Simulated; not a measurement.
# SnO: an energy map of one atom

This session takes SnO and sets out to map the energy of atom 3 (O) over a plane.

Program: an electronic-structure code. Level of theory: DFT LDA, scalar-relativistic, plane waves, PAW. These are calculated values, not measurements.

## 1. Starting point

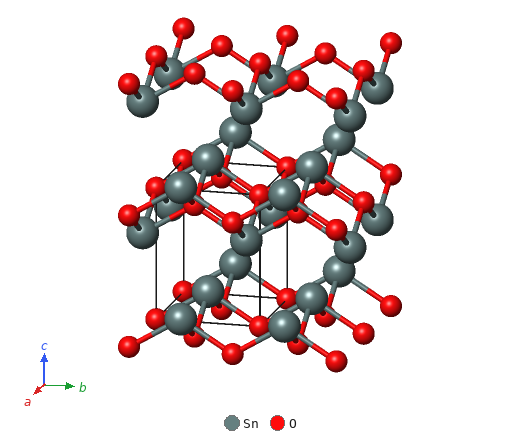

Start, viewed slightly off an axis; tin teal, oxygen red. 2×2×2 cells are drawn. Atoms on the faces are drawn again on the opposite ones.

Coordinates:

```xyz
4
Lattice="3.8020 0.0000 0.0000 0.0000 3.8020 0.0000 0.0000 0.0000 4.8360" Properties=species:S:1:pos:R:3 pbc="T T T"
Sn    0.0000    1.9010    1.1534
Sn    1.9010    0.0000    3.6826
O     0.0000    0.0000    0.0000
O     1.9010    1.9010    0.0000
```

No relaxation comes first: the listed cell is the starting point.

## 2. Zero of energy

The reference gives a free energy of -12869.5601 eV, pressure -2.95 GPa, largest force 0.274 eV/Å and gap on the mesh 0.10 eV. It was computed beforehand with the settings of the runs below.

## 3. The scan: an energy map of one atom

Atom 3 (O) is moved by p along (1.000, 0.000, 0.000) and q along (0.000, 0.000, 1.000) (Å), all else fixed; its images in the other cells move with it. Points alike by symmetry are run once.

## 4. Point p = -0.600, q = -0.600

input.yaml

```yaml
crystal:
  lattice:
    - [3.802, 0.0, 0.0]
    - [0.0, 3.802, 0.0]
    - [0.0, 0.0, 4.836]
  atoms:
    - { symbol: Sn, position: [0.0, 0.5, 0.2385] }
    - { symbol: Sn, position: [0.5, 0.0, 0.7615] }
    - { symbol: O, position: [-0.1578116781, 0.0, -0.1240694789] }
    - { symbol: O, position: [0.5, 0.5, 0.0] }
basis:
  ecutwfc: 350.0
kpoints:
  mp_grid: { grid: [6, 6, 4] }
hamiltonian:
  xc: lda
scf:
  occupations: { method: gaussian, width: 0.03 }
output:
  forces: true
  stress: true
  eigenvalues: true
```

Run with:

```bash
$ dft run input.yaml --threads 1 --pin off --max-ram 2560MiB --backend cpu --events-out ev --progress --plain --runs-dir out
```

Log, shortened:

```text
Warning: basis.ecutwfc = 350 eV is below the records' recommended 420 eV, and the density's cutoff is lower with it unless basis.ecutrho_ratio is high enough to keep the records' density cutoff: compare with a run at a higher cutoff
Warning: RAYON_NUM_THREADS=1 ignored (pool sized by the plan → 1); use --threads N
[...]
Pseudopotentials: kind: paw
Pseudopotential: Sn, paw, valence charge 14, recommended cutoff 420 eV (normal), Sn.paw
Pseudopotential: O, paw, valence charge 6, recommended cutoff 420 eV (normal), O.paw
Functional definition: SPW92
[...]
Crystal: 4 atoms, lattice volume = 69.905 Å³
Basis set: ecut = 350 eV, 1027 PW (Γ)
Bands: 24, of which v1, the nominal top of the filled ones, is band 20 counted from 1 (19 counted from 0)
Symmetry: 2 space group operations
Space group: Pm (ITA 6), of the structure as read, at distance tolerance 4.1e-5 Å
k-points: 56 of 144 (time reversal used)
[...]
SCF iter   1: F=—  HF=-12859.355674 eV  |F-HF|=—  |Δ(HF+E_count)|=         —  Δρ=1.60e-2  dr2=1.34e-1  ethr=1.77e-3  ⟨swp⟩=6.3  Hψ=6965  notcnv=0
[...]
SCF iter   8: F=-12859.319580 eV  HF=-12859.319580 eV  |F-HF|=3.82e-9  |Δ(HF+E_count)|=   9.74e-9  Δρ=4.28e-6  dr2=1.48e-8  ethr=2.50e-10  ⟨swp⟩=6.8  Hψ=6547  notcnv=0
[...]
SCF converged after 8 iterations
Free energy (F): -12859.319580 eV
[...]
E sigma→0 (E₀):  -12859.319536 eV
Entropy (-TS):   -0.000088 eV (-0.022 meV/atom)
Fermi energy:    9.422884 eV
[...]
--- Forces (eV/Å), atoms counted from 1 ---
  atom   1  Sn     0.15035274     0.00000000    -0.16902471
  atom   2  Sn   -44.52646555     0.00000000   -20.34004448
  atom   3  O     46.78156064     0.00000000    20.17859632
  atom   4  O     -2.40542219     0.00000000     0.33050028
[...]
--- Stress (GPa, compression-positive) ---
      133.660305       0.000000      53.472309
        0.000000       2.933222       0.000000
       53.472308       0.000000      23.338041
  P = ⅓ Tr σ = 53.3105 GPa (533.105 kbar)
--- Band table (eV; the first three rows and the last of 56) ---
  k-point 0: bands = ["-16.6395", "-12.3726", "-12.2524", "-12.2185", "-12.1511", "-12.1359", "-12.1056", "-12.1006", "-11.7268", "-11.6713", "-9.8170", "-6.4341", "1.7580", "2.8781", "3.1158", "4.1102", "5.3595", "5.7747", "6.8325", "9.4543", "11.3630", "13.0836", "13.9855", "14.6728"]
[...]
```

Run time: 3.1 s. Hardware: 1 thread of Intel Xeon 6975P-C (Granite Rapids), shared host; peak memory 0.41 GiB.

## 5. At p = -0.600, q = 0.000

Changes to input.yaml since step 4:

```diff
@@ -8,3 +8,3 @@
     - { symbol: Sn, position: [0.5, 0.0, 0.7615] }
-    - { symbol: O, position: [-0.1578116781, 0.0, -0.1240694789] }
+    - { symbol: O, position: [-0.1578116781, 0.0, 0.0] }
     - { symbol: O, position: [0.5, 0.5, 0.0] }
```

Run with:

```bash
$ dft run input.yaml --threads 1 --pin off --max-ram 2560MiB --backend cpu --events-out ev --progress --plain --runs-dir out
```

Log, shortened:

```text
Warning: basis.ecutwfc = 350 eV is below the records' recommended 420 eV, and the density's cutoff is lower with it unless basis.ecutrho_ratio is high enough to keep the records' density cutoff: compare with a run at a higher cutoff
Warning: RAYON_NUM_THREADS=1 ignored (pool sized by the plan → 1); use --threads N
[...]
[... 4 set-up lines as earlier in the session ...]
[...]
Crystal: 4 atoms, lattice volume = 69.905 Å³
Basis set: ecut = 350 eV, 1027 PW (Γ)
Bands: 24, of which v1, the nominal top of the filled ones, is band 20 counted from 1 (19 counted from 0)
[... 2 set-up lines as earlier in the session ...]
k-points: 56 of 144 (time reversal used)
[...]
SCF iter   1: F=—  HF=-12867.533419 eV  |F-HF|=—  |Δ(HF+E_count)|=         —  Δρ=1.76e-2  dr2=1.70e-1  ethr=1.77e-3  ⟨swp⟩=6.2  Hψ=6214  notcnv=0
[...]
SCF iter   9: F=-12867.490794 eV  HF=-12867.490794 eV  |F-HF|=6.65e-9  |Δ(HF+E_count)|=   6.77e-9  Δρ=3.43e-6  dr2=1.35e-8  ethr=2.50e-10  ⟨swp⟩=5.4  Hψ=4991  notcnv=0
[...]
SCF converged after 9 iterations
Free energy (F): -12867.490794 eV
[...]
E sigma→0 (E₀):  -12867.490759 eV
Entropy (-TS):   -0.000071 eV (-0.018 meV/atom)
Fermi energy:    9.607258 eV
[...]
--- Forces (eV/Å), atoms counted from 1 ---
  atom   1  Sn    -0.54564649     0.00000000    -0.55379666
  atom   2  Sn    -6.04934811     0.00000000    -5.24689099
  atom   3  O      9.33904469     0.00000000     6.06468476
  atom   4  O     -2.74405917     0.00000000    -0.26398207
[...]
--- Stress (GPa, compression-positive) ---
       18.095000       0.000000      15.985283
        0.000000       4.746133       0.000000
       15.985288       0.000000      11.125620
  P = ⅓ Tr σ = 11.3223 GPa (113.223 kbar)
--- Band table (eV; the first three rows and the last of 56) ---
  k-point 0: bands = ["-13.0871", "-12.1318", "-11.8938", "-11.8788", "-11.8710", "-11.8563", "-11.7802", "-11.6783", "-11.6177", "-11.5859", "-10.1846", "-7.1258", "1.3003", "2.7253", "2.9997", "4.2087", "5.7325", "6.3034", "7.2765", "9.6402", "11.0273", "13.6698", "13.8146", "15.0690"]
[...]
```

Wall time 3.3 s (1 thread of Intel Xeon 6975P-C (Granite Rapids), shared host); peak memory 0.36 GiB.

## 6. At p = -0.600, q = 0.600

Changes to input.yaml since step 5:

```diff
@@ -8,3 +8,3 @@
     - { symbol: Sn, position: [0.5, 0.0, 0.7615] }
-    - { symbol: O, position: [-0.1578116781, 0.0, 0.0] }
+    - { symbol: O, position: [-0.1578116781, 0.0, 0.1240694789] }
     - { symbol: O, position: [0.5, 0.5, 0.0] }
```

Run with:

```bash
$ dft run input.yaml --threads 1 --pin off --max-ram 2560MiB --backend cpu --events-out ev --progress --plain --runs-dir out
```

Log, shortened:

```text
Warning: basis.ecutwfc = 350 eV is below the records' recommended 420 eV, and the density's cutoff is lower with it unless basis.ecutrho_ratio is high enough to keep the records' density cutoff: compare with a run at a higher cutoff
Warning: RAYON_NUM_THREADS=1 ignored (pool sized by the plan → 1); use --threads N
[...]
[... 4 set-up lines as earlier in the session ...]
[...]
Crystal: 4 atoms, lattice volume = 69.905 Å³
Basis set: ecut = 350 eV, 1027 PW (Γ)
Bands: 24, of which v1, the nominal top of the filled ones, is band 20 counted from 1 (19 counted from 0)
[... 2 set-up lines as earlier in the session ...]
k-points: 56 of 144 (time reversal used)
[...]
SCF iter   1: F=—  HF=-12868.354144 eV  |F-HF|=—  |Δ(HF+E_count)|=         —  Δρ=1.76e-2  dr2=1.70e-1  ethr=1.77e-3  ⟨swp⟩=6.1  Hψ=6120  notcnv=0
[...]
SCF iter   7: F=-12868.313038 eV  HF=-12868.313038 eV  |F-HF|=4.43e-9  |Δ(HF+E_count)|=  8.73e-11  Δρ=2.86e-6  dr2=6.54e-9  ethr=2.50e-10  ⟨swp⟩=5.4  Hψ=4869  notcnv=0
[...]
SCF converged after 7 iterations
Free energy (F): -12868.313038 eV
[...]
E sigma→0 (E₀):  -12868.312878 eV
Entropy (-TS):   -0.000321 eV (-0.080 meV/atom)
Fermi energy:    9.743494 eV
[...]
--- Forces (eV/Å), atoms counted from 1 ---
  atom   1  Sn     0.14478597     0.00000000     1.57358815
  atom   2  Sn     0.51942085     0.00000000     0.49475187
  atom   3  O      1.21150834     0.00000000    -1.57715214
  atom   4  O     -1.87564788     0.00000000    -0.49123244
[...]
--- Stress (GPa, compression-positive) ---
       -3.284872       0.000000       1.662691
        0.000000       8.999968       0.000000
        1.662694       0.000000      -0.723235
  P = ⅓ Tr σ = 1.6640 GPa (16.640 kbar)
--- Band table (eV; the first three rows and the last of 56) ---
  k-point 0: bands = ["-12.3197", "-12.1510", "-11.9555", "-11.9195", "-11.8695", "-11.8407", "-11.7362", "-11.6807", "-11.6663", "-11.6229", "-10.2292", "-7.3966", "2.0182", "2.6721", "2.9160", "4.3309", "5.8070", "6.0118", "6.2872", "9.8161", "11.3929", "13.1410", "14.0345", "14.7273"]
[...]
```

Wall time 2.7 s (1 thread of Intel Xeon 6975P-C (Granite Rapids), shared host); peak memory 0.39 GiB.

## 7. At p = 0.000, q = -0.600

Changes to input.yaml since step 6:

```diff
@@ -8,3 +8,3 @@
     - { symbol: Sn, position: [0.5, 0.0, 0.7615] }
-    - { symbol: O, position: [-0.1578116781, 0.0, 0.1240694789] }
+    - { symbol: O, position: [0.0, 0.0, -0.1240694789] }
     - { symbol: O, position: [0.5, 0.5, 0.0] }
```

Run with:

```bash
$ dft run input.yaml --threads 1 --pin off --max-ram 2560MiB --backend cpu --events-out ev --progress --plain --runs-dir out
```

Log, shortened:

```text
[...]
SCF converged after 7 iterations
Free energy (F): -12868.477650 eV
[...]
E sigma→0 (E₀):  -12868.477503 eV
Entropy (-TS):   -0.000294 eV (-0.073 meV/atom)
Fermi energy:    9.513419 eV
[...]
--- Forces (eV/Å), atoms counted from 1 ---
  atom   1  Sn     0.00000000     0.00000000    -0.48259029
  atom   2  Sn     0.00000000     0.00000000    -2.41677062
  atom   3  O      0.00000000     0.00000000     3.12860528
  atom   4  O      0.00000000     0.00000000    -0.22922067
[...]
--- Stress (GPa, compression-positive) ---
       13.106264       0.000000       0.000000
        0.000000      -6.754693       0.000000
        0.000000       0.000000      -1.456708
  P = ⅓ Tr σ = 1.6316 GPa (16.316 kbar)
--- Band table (eV; the first three rows and the last of 48) ---
  k-point 0: bands = ["-12.6483", "-12.2169", "-12.0476", "-12.0364", "-12.0315", "-12.0176", "-11.7133", "-11.6746", "-11.6582", "-11.6004", "-10.0940", "-7.4522", "2.1356", "2.7436", "3.1361", "3.5691", "5.4589", "5.8270", "6.6883", "9.3271", "11.8231", "13.4169", "13.9730", "14.1779"]
[...]
```

It took 2.6 s on 1 thread of Intel Xeon 6975P-C (Granite Rapids), shared host; peak memory 0.38 GiB.

## 8. Point p = -0.600, q = -0.300

Changes to input.yaml since step 7:

```diff
@@ -8,3 +8,3 @@
     - { symbol: Sn, position: [0.5, 0.0, 0.7615] }
-    - { symbol: O, position: [0.0, 0.0, -0.1240694789] }
+    - { symbol: O, position: [-0.1578116781, 0.0, -0.0620347395] }
     - { symbol: O, position: [0.5, 0.5, 0.0] }
```

Run with:

```bash
$ dft run input.yaml --threads 1 --pin off --max-ram 2560MiB --backend cpu --events-out ev --progress --plain --runs-dir out
```

Log, shortened:

```text
[...]
SCF converged after 8 iterations
Free energy (F): -12864.557632 eV
[...]
E sigma→0 (E₀):  -12864.557632 eV
Fermi energy:    9.436639 eV
[...]
--- Forces (eV/Å), atoms counted from 1 ---
  atom   1  Sn    -0.26678015     0.00000000    -0.68788399
  atom   2  Sn   -19.34686025     0.00000000   -13.24906745
  atom   3  O     22.42091157     0.00000000    13.79515855
  atom   4  O     -2.80728896     0.00000000     0.14183735
[...]
--- Stress (GPa, compression-positive) ---
       58.126097       0.000000      35.867099
        0.000000       4.279420       0.000000
       35.867097       0.000000      21.792747
  P = ⅓ Tr σ = 28.0661 GPa (280.661 kbar)
--- Band table (eV; the first three rows and the last of 56) ---
  k-point 0: bands = ["-14.6448", "-12.2866", "-12.0837", "-12.0644", "-12.0611", "-12.0440", "-11.8098", "-11.6960", "-11.6254", "-11.5928", "-9.9501", "-6.7937", "1.4565", "2.7885", "3.0622", "4.1487", "5.6503", "6.0457", "7.2442", "9.5404", "11.1841", "13.3462", "13.8306", "15.1577"]
[...]
```

Wall time 3 s (1 thread of Intel Xeon 6975P-C (Granite Rapids), shared host); peak memory 0.39 GiB.

## 9. At p = -0.600, q = 0.300

Changes to input.yaml since step 8:

```diff
@@ -8,3 +8,3 @@
     - { symbol: Sn, position: [0.5, 0.0, 0.7615] }
-    - { symbol: O, position: [-0.1578116781, 0.0, -0.0620347395] }
+    - { symbol: O, position: [-0.1578116781, 0.0, 0.0620347395] }
     - { symbol: O, position: [0.5, 0.5, 0.0] }
```

Run with:

```bash
$ dft run input.yaml --threads 1 --pin off --max-ram 2560MiB --backend cpu --events-out ev --progress --plain --runs-dir out
```

Log, shortened:

```text
Warning: basis.ecutwfc = 350 eV is below the records' recommended 420 eV, and the density's cutoff is lower with it unless basis.ecutrho_ratio is high enough to keep the records' density cutoff: compare with a run at a higher cutoff
Warning: RAYON_NUM_THREADS=1 ignored (pool sized by the plan → 1); use --threads N
[...]
[... 4 set-up lines as earlier in the session ...]
[...]
Crystal: 4 atoms, lattice volume = 69.905 Å³
Basis set: ecut = 350 eV, 1027 PW (Γ)
Bands: 24, of which v1, the nominal top of the filled ones, is band 20 counted from 1 (19 counted from 0)
[... 2 set-up lines as earlier in the session ...]
k-points: 56 of 144 (time reversal used)
[...]
SCF iter   1: F=—  HF=-12868.509888 eV  |F-HF|=—  |Δ(HF+E_count)|=         —  Δρ=1.74e-2  dr2=1.64e-1  ethr=1.77e-3  ⟨swp⟩=6.1  Hψ=6128  notcnv=0
[...]
SCF iter   7: F=-12868.468875 eV  HF=-12868.468875 eV  |F-HF|=1.13e-8  |Δ(HF+E_count)|=   5.14e-9  Δρ=5.67e-6  dr2=2.11e-8  ethr=2.50e-10  ⟨swp⟩=6.8  Hψ=6583  notcnv=0
[...]
SCF converged after 7 iterations
Free energy (F): -12868.468875 eV
[...]
E sigma→0 (E₀):  -12868.468875 eV
Entropy (-TS):   -0.000000 eV (-0.000 meV/atom)
Fermi energy:    9.665253 eV
[...]
--- Forces (eV/Å), atoms counted from 1 ---
  atom   1  Sn    -0.41660651     0.00000000     0.38664690
  atom   2  Sn    -0.87715028     0.00000000    -0.78014684
  atom   3  O      3.66828337     0.00000000     0.93583087
  atom   4  O     -2.37447216     0.00000000    -0.54231925
[...]
--- Stress (GPa, compression-positive) ---
        2.065504       0.000000       5.216890
        0.000000       5.818603       0.000000
        5.216887       0.000000       2.639397
  P = ⅓ Tr σ = 3.5078 GPa (35.078 kbar)
--- Band table (eV; the first three rows and the last of 56) ---
  k-point 0: bands = ["-12.3643", "-12.0889", "-11.8477", "-11.8158", "-11.7828", "-11.7809", "-11.7015", "-11.6811", "-11.6779", "-11.6398", "-10.3429", "-7.3101", "1.5271", "2.6590", "2.9534", "4.2804", "5.8198", "6.2591", "6.8826", "9.7576", "11.1168", "13.4404", "14.0245", "15.1519"]
[...]
```

It took 2.8 s on 1 thread of Intel Xeon 6975P-C (Granite Rapids), shared host; peak memory 0.39 GiB.

## 10. Point p = -0.300, q = -0.600

Changes to input.yaml since step 9:

```diff
@@ -8,3 +8,3 @@
     - { symbol: Sn, position: [0.5, 0.0, 0.7615] }
-    - { symbol: O, position: [-0.1578116781, 0.0, 0.0620347395] }
+    - { symbol: O, position: [-0.078905839, 0.0, -0.1240694789] }
     - { symbol: O, position: [0.5, 0.5, 0.0] }
```

Run with:

```bash
$ dft run input.yaml --threads 1 --pin off --max-ram 2560MiB --backend cpu --events-out ev --progress --plain --runs-dir out
```

Log, shortened:

```text
Warning: basis.ecutwfc = 350 eV is below the records' recommended 420 eV, and the density's cutoff is lower with it unless basis.ecutrho_ratio is high enough to keep the records' density cutoff: compare with a run at a higher cutoff
Warning: RAYON_NUM_THREADS=1 ignored (pool sized by the plan → 1); use --threads N
[...]
[... 4 set-up lines as earlier in the session ...]
[...]
Crystal: 4 atoms, lattice volume = 69.905 Å³
Basis set: ecut = 350 eV, 1027 PW (Γ)
Bands: 24, of which v1, the nominal top of the filled ones, is band 20 counted from 1 (19 counted from 0)
[... 2 set-up lines as earlier in the session ...]
k-points: 56 of 144 (time reversal used)
[...]
SCF iter   1: F=—  HF=-12867.036804 eV  |F-HF|=—  |Δ(HF+E_count)|=         —  Δρ=1.66e-2  dr2=1.47e-1  ethr=1.77e-3  ⟨swp⟩=6.2  Hψ=6266  notcnv=0
[...]
SCF iter   7: F=-12866.999293 eV  HF=-12866.999293 eV  |F-HF|=1.10e-8  |Δ(HF+E_count)|=   1.61e-8  Δρ=5.90e-6  dr2=2.52e-8  ethr=2.50e-10  ⟨swp⟩=6.4  Hψ=6438  notcnv=0
[...]
SCF converged after 7 iterations
Free energy (F): -12866.999293 eV
[...]
E sigma→0 (E₀):  -12866.999166 eV
Entropy (-TS):   -0.000254 eV (-0.063 meV/atom)
Fermi energy:    9.449807 eV
[...]
--- Forces (eV/Å), atoms counted from 1 ---
  atom   1  Sn     0.01062716     0.00000000    -0.40934604
  atom   2  Sn   -10.16255230     0.00000000    -4.99611564
  atom   3  O     11.44303299     0.00000000     5.51395768
  atom   4  O     -1.29110925     0.00000000    -0.10846355
[...]
--- Stress (GPa, compression-positive) ---
       38.107545       0.000000      11.033675
        0.000000      -4.350864       0.000000
       11.033667       0.000000       2.309310
  P = ⅓ Tr σ = 12.0220 GPa (120.220 kbar)
--- Band table (eV; the first three rows and the last of 56) ---
  k-point 0: bands = ["-13.5104", "-12.2958", "-12.0990", "-12.0813", "-12.0800", "-12.0688", "-11.7268", "-11.6379", "-11.6091", "-11.5923", "-10.0077", "-7.1954", "1.8693", "3.0537", "3.2842", "3.4628", "5.4407", "5.7937", "6.7243", "9.3304", "11.6951", "13.3043", "13.9505", "14.3447"]
[...]
```

It took 3 s on 1 thread of Intel Xeon 6975P-C (Granite Rapids), shared host; peak memory 0.39 GiB.

## 11. At p = -0.300, q = 0.000

Changes to input.yaml since step 10:

```diff
@@ -8,3 +8,3 @@
     - { symbol: Sn, position: [0.5, 0.0, 0.7615] }
-    - { symbol: O, position: [-0.078905839, 0.0, -0.1240694789] }
+    - { symbol: O, position: [-0.078905839, 0.0, 0.0] }
     - { symbol: O, position: [0.5, 0.5, 0.0] }
```

Run with:

```bash
$ dft run input.yaml --threads 1 --pin off --max-ram 2560MiB --backend cpu --events-out ev --progress --plain --runs-dir out
```

Log, shortened:

```text
[...]
SCF converged after 8 iterations
Free energy (F): -12869.185634 eV
[...]
E sigma→0 (E₀):  -12869.185582 eV
Entropy (-TS):   -0.000104 eV (-0.026 meV/atom)
Fermi energy:    9.614098 eV
[...]
--- Forces (eV/Å), atoms counted from 1 ---
  atom   1  Sn    -0.31307986     0.00000000    -0.39417875
  atom   2  Sn    -1.25116932     0.00000000    -0.60447743
  atom   3  O      2.83455505     0.00000000     1.08570634
  atom   4  O     -1.27032518     0.00000000    -0.08705340
[...]
--- Stress (GPa, compression-positive) ---
        2.383666       0.000000       3.411795
        0.000000      -1.359413       0.000000
        3.411794       0.000000      -0.738428
  P = ⅓ Tr σ = 0.0953 GPa (0.953 kbar)
--- Band table (eV; the first three rows and the last of 56) ---
  k-point 0: bands = ["-12.3133", "-11.9444", "-11.8207", "-11.8195", "-11.7824", "-11.7685", "-11.7351", "-11.7139", "-11.6485", "-11.6327", "-10.3492", "-7.4897", "1.6412", "2.8136", "3.2550", "3.6508", "6.0106", "6.4701", "6.6842", "9.5870", "11.4873", "13.6730", "14.1627", "14.8471"]
[...]
```

Wall time 2.8 s (1 thread of Intel Xeon 6975P-C (Granite Rapids), shared host); peak memory 0.39 GiB.

## 12. Point p = -0.300, q = 0.600

Changes to input.yaml since step 11:

```diff
@@ -8,3 +8,3 @@
     - { symbol: Sn, position: [0.5, 0.0, 0.7615] }
-    - { symbol: O, position: [-0.078905839, 0.0, 0.0] }
+    - { symbol: O, position: [-0.078905839, 0.0, 0.1240694789] }
     - { symbol: O, position: [0.5, 0.5, 0.0] }
```

Run with:

```bash
$ dft run input.yaml --threads 1 --pin off --max-ram 2560MiB --backend cpu --events-out ev --progress --plain --runs-dir out
```

Log, shortened:

```text
[...]
SCF converged after 6 iterations
Free energy (F): -12868.478512 eV
[...]
E sigma→0 (E₀):  -12868.478394 eV
Entropy (-TS):   -0.000235 eV (-0.059 meV/atom)
Fermi energy:    9.602591 eV
[...]
--- Forces (eV/Å), atoms counted from 1 ---
  atom   1  Sn     0.33646788     0.00000000     2.17354264
  atom   2  Sn     0.44512517     0.00000000     0.53202594
  atom   3  O      0.09857901     0.00000000    -2.76022197
  atom   4  O     -0.88015687     0.00000000     0.05472188
[...]
--- Stress (GPa, compression-positive) ---
       -5.648959       0.000000       0.445934
        0.000000      11.424532       0.000000
        0.445932       0.000000      -1.507207
  P = ⅓ Tr σ = 1.4228 GPa (14.228 kbar)
--- Band table (eV; the first three rows and the last of 56) ---
  k-point 0: bands = ["-12.5372", "-12.1915", "-12.0218", "-12.0135", "-11.9707", "-11.9573", "-11.7206", "-11.6736", "-11.6637", "-11.6030", "-10.1373", "-7.4597", "2.1111", "2.8161", "2.9179", "3.8644", "5.6618", "5.8160", "6.4752", "9.5201", "11.6874", "13.3351", "14.1224", "14.1505"]
[...]
```

Run time: 2.8 s. Hardware: 1 thread of Intel Xeon 6975P-C (Granite Rapids), shared host; peak memory 0.39 GiB.

(Continued in part 2 of 2.)
